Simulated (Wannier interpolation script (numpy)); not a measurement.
# Berry curvature of FeNi₃

Awaruite (FeNi₃) in the cubic space group Pm3̄m, with a = 3.545 Å. PBE with spin–orbit coupling in the unnamed code; Wannier functions on 3 × 3 × 3 k-points give the curvature at any point between. The map shows the z component of the Berry curvature of the filled states on the plane through Γ at right angles to z, over one repeat of the reciprocal lattice. x, y and z run along the cube edges. The majority spins point along +z; turning them round would reverse the colours.

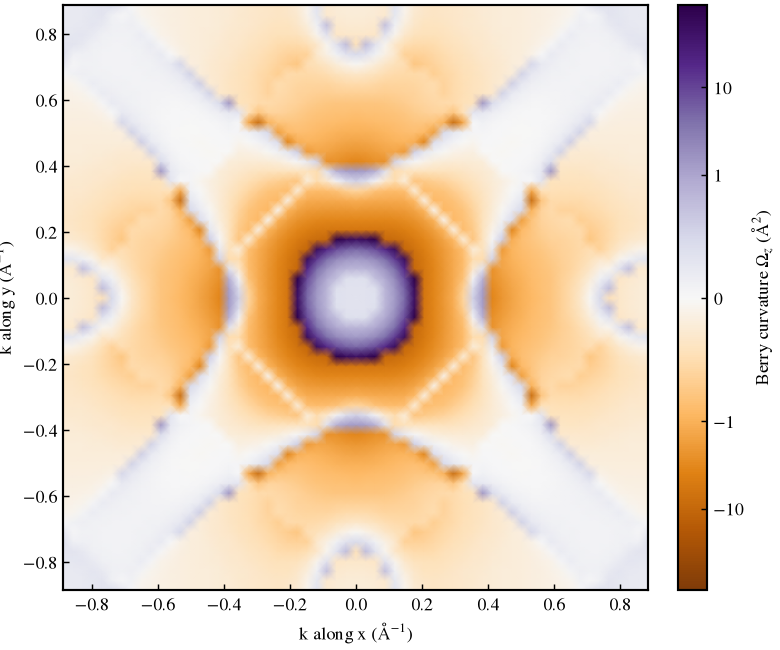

The curvature is very uneven: 1.5 % of the points hold half of its total size. Sampled on 61 × 61 points, the values run from −9.9 to 87 Å², and the colour scale is logarithmic away from zero. The points lie 0.030 Å⁻¹ apart; finer structure doesn't show, so thin lines can break up into dashes, and the extremes depend on the spacing. Large values arise where a filled and an empty band nearly touch. Sums over the zone, such as the Hall conductivity, therefore need dense meshes.

Unless a measurement is named, the values are calculated.

Cost of the run (Wannier interpolation script, sums over meshes up to 72×72×72, PBE, spin-orbit, FeNi3, 4 atoms, k-mesh 3×3×3, cutoff 930 eV): 15 min of wall time on 4 threads of AMD EPYC 7571, shared host. The earlier runs whose files it reads are not counted.
